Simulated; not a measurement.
# Al_i (6-fold void) in AlH3 (Fd-3m), charge +1, part 2 of 2

One charge state (+1) of a self-interstitial in AlH3 (Fd-3m), run in a cell of 64 host atoms with 1 Al put in.

Plane-wave PAW DFT, PBEsol; relaxation and single points of a defect supercell at fixed charge in a uniform background.

So far: Starting point; Geometry, PBEsol.

**3. Single point**

Level of this step: plane-wave PAW DFT, PBEsol; single point of a charged defect supercell on the structure relaxed with PBEsol.

Defect states can disperse in a cell of this size, so the energy is taken again at a 2×2×2 shifted mesh, on the relaxed structure. This run also reports how far each state near the gap is spread.

The sampling is now a 2×2×2 shifted mesh.

Contents of qp1.point/input.yaml:

```yaml
crystal:
  checkpoint: "../qp1.relax.run"
  host: checkpoint
total_charge: 1
basis:
  ecutwfc: 420
  xc_grid: 2
hamiltonian:
  xc: pbesol
kpoints:
  mp_grid: { grid: [2, 2, 2], shift: [0.5, 0.5, 0.5] }
scf:
  occupations: { method: fermi_dirac, width: 0.01 }
  max_iter: 80
output:
  forces: true
  eigenvalues: true
  charged_corrections:
    epsilon: 3.61
    static_epsilon: 7.73
    defect_position: [0.25, 0.25, 0.25]
  eigenstates: { localisation: true }
  populations: true
  band_densities: [{ bands: [v1, v1] }, { bands: [c1, c1] }]
  write_density: true
  write_potential: true
  volumetric_format: npy
checkpoint:
  read: "../qp1.relax.run"
  write: "../qp1.point.run"
  compress: false
  write_wavefunctions: false
  write_every: 100000
```

Command:

```bash
dft run input.yaml --threads 4 --pin off --max-ram 7536MiB --backend cpu --events-out ev --progress --plain --runs-dir out
```

Numbers of over 12 decimals in the logs are rounded to 6 here.

What it wrote:

```text
[...]
crystal.checkpoint: the structure is that of <dir>, a `relax` run, at its step 14: its result, under pbesol at a charge of 1 e; 65 atoms read, 0 with a starting moment; crystal.structure_sha256 for this input is
[...]
Crystal: 65 atoms, lattice volume = 734.122 Å³
Basis set: ecut = 420 eV, 14363 PW (Γ), exchange–correlation on 128×128×128 points (8 copies of the dense FFT grid, shifted against one another)
Bands: 114, of which v1, the nominal top of the filled ones, is band 49 counted from 1 (48 counted from 0)
Symmetry: 1 space group operations
[...]
k-points: 4 of 8 (time reversal used)
[...]
SCF iter   6: F=-9667.990898 eV  HF=-9667.990898 eV  |F-HF|=6.58e-9  |Δ(HF+E_count)|=   1.25e-7  Δρ=1.18e-6  dr2=2.70e-8  ethr=1.02e-10  ⟨swp⟩=13.8  Hψ=2716  notcnv=0
SCF 1 converged in 6 iterations: F = -9667.990898 eV  dr2 = 2.70e-8
[...]
WARN: The input density's exchange-correlation potential varies sharply where the density is thin. Do not read a vacuum level from v_tot or v_xc, or from such a field of the output density. [...]
SCF converged after 6 iterations
Free energy (F): -9667.990898 eV
[...]
Internal energy: -9667.990898 eV  (E = F + TS)
E sigma→0 (E₀):  -9667.990898 eV
Fermi energy:    1.660861 eV
[...]
--- Forces (eV/Å), atoms counted from 1 ---
  atom   1  Al    -0.00654761    -0.00883253    -0.01314129
  atom   2  Al     0.00492526    -0.00000340    -0.00017016
  [... 19 atoms left out ...]
  atom  22  H      0.04042616     0.03107227    -0.00512681
  [... 2 atoms left out ...]
  atom  25  H     -0.00157573    -0.01870211    -0.00101168
  [... 12 atoms left out ...]
  atom  38  H     -0.00895862     0.03401505     0.03847689
  [... 2 atoms left out ...]
  atom  41  H     -0.00409059    -0.01563092     0.00991106
  [... 3 atoms left out ...]
  atom  45  H     -0.02744924    -0.02814136     0.00673057
  [... 4 atoms left out ...]
  atom  50  H      0.00058921     0.00511660     0.00055856
  [... 3 atoms left out ...]
  atom  54  H     -0.03199228    -0.01059287    -0.03082900
  [... 4 atoms left out ...]
  atom  59  H      0.00925006    -0.01080971    -0.00722727
  [... 3 atoms left out ...]
  atom  63  H      0.00626667    -0.02872390    -0.02902247
  [... 1 atom left out ...]
  atom  65  Al     0.01490361     0.05018970     0.01419831
  max |Σ_I F_I| component: 1.17e-5 eV/Å
--- Charged-cell corrections in eV (Makov–Payne, q = +1.000 e, ε = 3.610 of the electrons, 7.730 with the ions) ---
[...]
E_corr1          = +0.627283  (monopole, q²α_M/2εL)
  F Makov-Payne    = n/a  (the rows are of the electrons' constant alone; dft place-levels tells what screens the charge)
[...]
--- Band table (eV) ---
[...]
[... further k-points left out ...]
--- Löwdin populations: 65 sites ---
  site symbol       q [e]
     0     Al      2.2765
     1     Al      2.3033
  [... 19 atoms left out ...]
    21      H      1.1795
  [... 2 atoms left out ...]
    24      H      1.1773
  [... 12 atoms left out ...]
    37      H      1.1793
  [... 2 atoms left out ...]
    40      H      1.2051
  [... 3 atoms left out ...]
    44      H      1.1970
  [... 4 atoms left out ...]
    49      H      1.1975
  [... 3 atoms left out ...]
    53      H      1.2049
  [... 4 atoms left out ...]
    58      H      1.2051
  [... 3 atoms left out ...]
    62      H      1.1970
  [... 1 atom left out ...]
    64     Al      2.6101
  spilling = 0.013614 (of n_electrons = 98.000000)
--- Band densities, each state counted as filled ---
  window                                       electrons  max residual (eV)  cut levels
  bands: [v1, v1]                               2.000000             1.8e-9           0
  bands: [c1, c1]                               2.000000             2.9e-4           0
```

Elapsed: 20 s, on 4 threads of Arm Neoverse V1, shared host; peak memory 1.7 GiB; 74 s of CPU time.

Under PBEsol at a 2×2×2 shifted mesh the largest force component on this structure is 0.05 eV/Å.

From eigenstates.tsv, first k-point; energies on the run's zero. The participation number counts the atoms that a state is spread over, of 65; bands count from 0.

| spin | band | energy (eV) | occupation | participation | largest share on | share |
| --- | --- | --- | --- | --- | --- | --- |
| both | 43 | -0.984 | 2.00 | 36.6 | H54 | 0.06 |
| both | 44 | -0.875 | 2.00 | 41.0 | H46 | 0.04 |
| both | 45 | -0.866 | 2.00 | 37.7 | H56 | 0.07 |
| both | 46 | -0.419 | 2.00 | 39.3 | H56 | 0.05 |
| both | 47 | -0.381 | 2.00 | 36.6 | H24 | 0.05 |
| both | 48 | 0.096 | 2.00 | 5.2 | Al65 | 0.42 |
| both | 49 | 3.224 | 0.00 | 32.4 | Al65 | 0.11 |
| both | 50 | 3.380 | 0.00 | 40.6 | Al65 | 0.10 |
| both | 51 | 3.394 | 0.00 | 40.6 | Al1 | 0.05 |
| both | 52 | 3.500 | 0.00 | 35.3 | Al65 | 0.06 |
| both | 53 | 3.590 | 0.00 | 31.3 | Al65 | 0.12 |

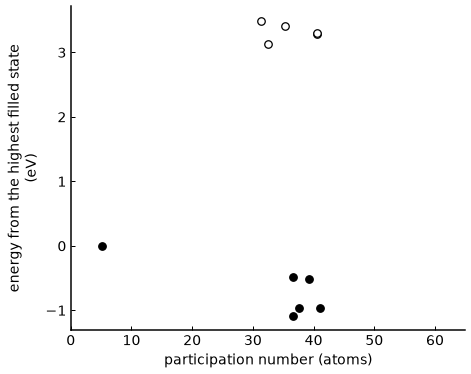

States next to the filling edge at the first k-point: energy against spread. Filled marks are occupied, open marks empty.

Under PBEsol at the first k-point of a 2×2×2 shifted mesh, the highest filled state is spread over 5 of 65 atoms, and the lowest empty one, 3.13 eV above it, is spread over 32 of 65 atoms.

Valence electrons by atom (Löwdin), nearest atoms first, with the excess over far atoms of the same element, which can also hold differences between inequivalent host sites (the log counts sites from 0):

| atom | distance from the centre (Å) | electrons | excess |
| --- | --- | --- | --- |
| Al65 | 1.06 | 2.610 | 0.325 |
| H63 | 2.75 | 1.197 | 0.001 |
| H45 | 2.75 | 1.197 | 0.001 |
| H50 | 2.75 | 1.197 | 0.001 |
| H54 | 2.79 | 1.205 | 0.009 |
| H41 | 2.79 | 1.205 | 0.009 |
| H59 | 2.79 | 1.205 | 0.009 |
| H38 | 2.97 | 1.179 | -0.017 |

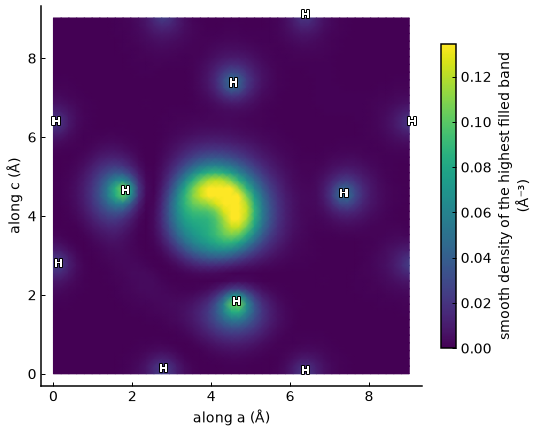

Smooth density of the highest filled band in the ac plane at fractional y = 0.250, through the centre, with atoms of H within 0.45 Å of it.

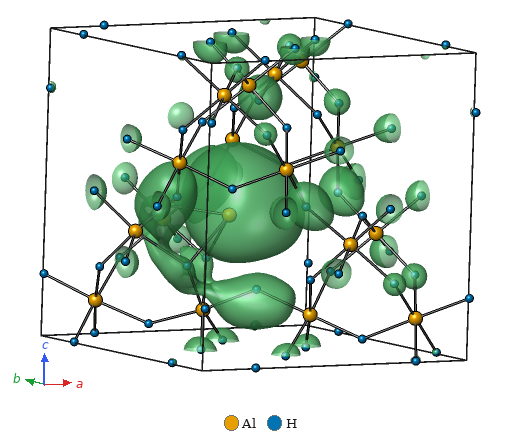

Surface of smooth density of the highest filled band = 0.0072 Å⁻³, which holds about 70 % of the integral of its size. Bonds to atoms that aren't drawn are left out.

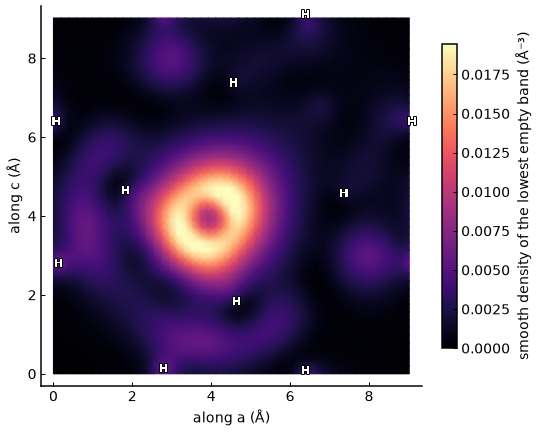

Smooth density of the lowest empty band in the ac plane at fractional y = 0.250, through the centre, with atoms of H within 0.45 Å of it.

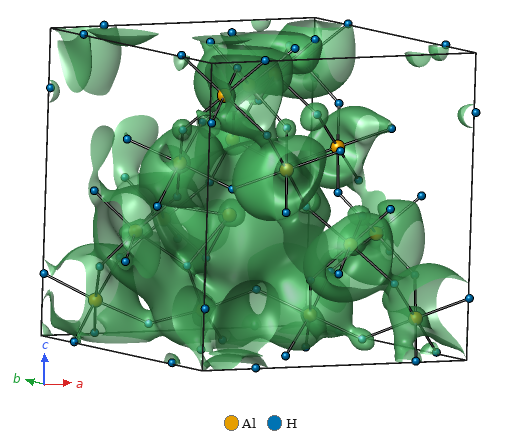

Surface of smooth density of the lowest empty band = 0.0033 Å⁻³, which holds about 70 % of the integral of its size. Bonds to atoms that aren't drawn are left out.

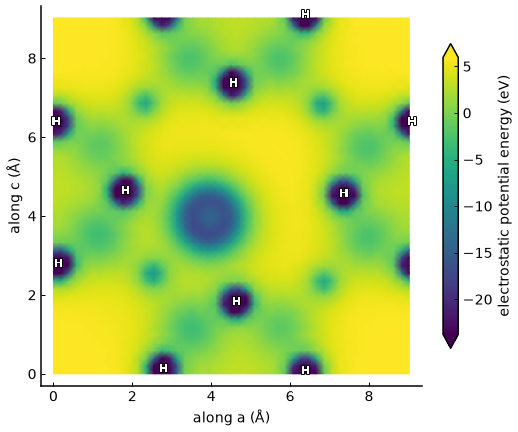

Electrostatic potential energy in the ac plane at fractional y = 0.250, through the centre, with atoms of H within 0.45 Å of it. With pseudopotentials it is smooth inside the atoms' cores, unlike the true potential.

**4. Summary of results**

```
charge                                                                 : +1
total moment                                                           : none, the run has no spin polarisation
energy gained in the first finished relaxation of this state as set up : 1.11 eV, from the start as set up
largest displacement from the places given at the start                : 1.06 Å
neighbours of Al65                                                     : H 2.03, H 2.11, H 2.12, H 2.31, H 2.31, H 2.46 Å
highest filled state at the first k-point                              : spread over 5 of 65 atoms
lowest empty state at the first k-point                                : 3.13 eV above it, spread over 32 of 65 atoms
```

At charge +1 the cell relaxes by 1.11 eV from its start (a figure that depends in part on that start) in its first finished relaxation; after the last one (PBEsol) atoms stand up to 1.06 Å from the places given at the start; at the first k-point the highest filled state is spread over 5 of 65 atoms and the lowest empty one lies 3.13 eV above it. The energy fell by 1.107 eV from the randomly displaced start; against the sites as typed, Al65 ends farthest off, by 1.06 Å, once the mean shift is taken out. Al65 ends 1.06 Å from where it was put, so the defect's name tells the start alone. Keep in mind: PBEsol makes the gap too small and tends to spread out bound carriers.

[Logs are printed without paths, hosts, clocks, repeated set-up lines and the standing remarks that a program may print on its own settings, such as how far it seeks lower states.]

[Hosts, paths, dates, database ids (printed as entryN), source tags and the programs' standing remarks are cut or masked in the printed files.]

[A defect's name tells the site on which it was built; relaxed atoms can leave that site.]

[For some hosts the program warned that the k-mesh of the response run may be too coarse for force constants and the static dielectric constant; such warnings are not shown here.]
